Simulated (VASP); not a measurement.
# The crystal structure of RuSb₂

RuSb₂ (space group Pnnm, No. 58); a = 5.927 Å, b = 6.630 Å and c = 3.164 Å. This is the relaxed structure, by LDA in VASP.

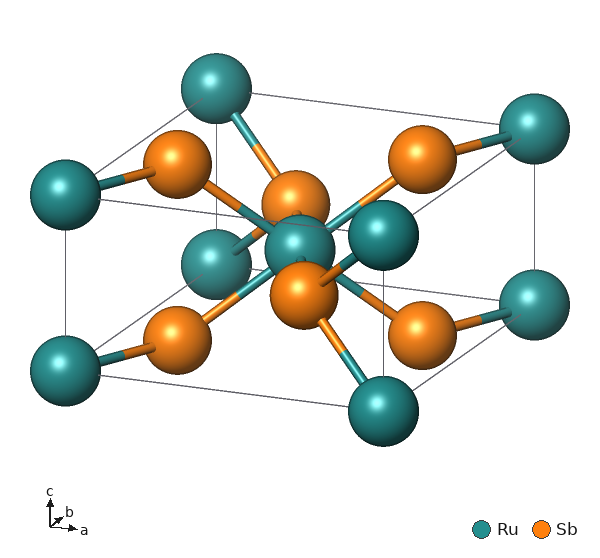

An atom on a face belongs half to this cell, one on an edge a quarter and one at a corner an eighth, since the neighbouring cells share it. That gives:

| element | place | drawn | share of each | atoms |
| --- | --- | --- | --- | --- |
| Ru | at a corner | 8 | 1/8 | 1 |
| Ru | inside | 1 | 1 | 1 |
| Sb | on a face | 4 | 1/2 | 2 |
| Sb | inside | 2 | 1 | 2 |

So the cell holds 2 Ru and 4 Sb, which is two formula units of RuSb₂.

Its volume is 124.32 Å³ and the atoms in it weigh 689.18 u, so the density is 689.18 × 1.6605 / 124.32 = 9.21 g/cm³.

The run (VASP, cell relaxation, LDA, Sb2Ru, 6 atoms, k-mesh 5×4×8, cutoff 520 eV) took 98 s on 4 MPI ranks of Intel Xeon 6975P-C (Granite Rapids), shared host.
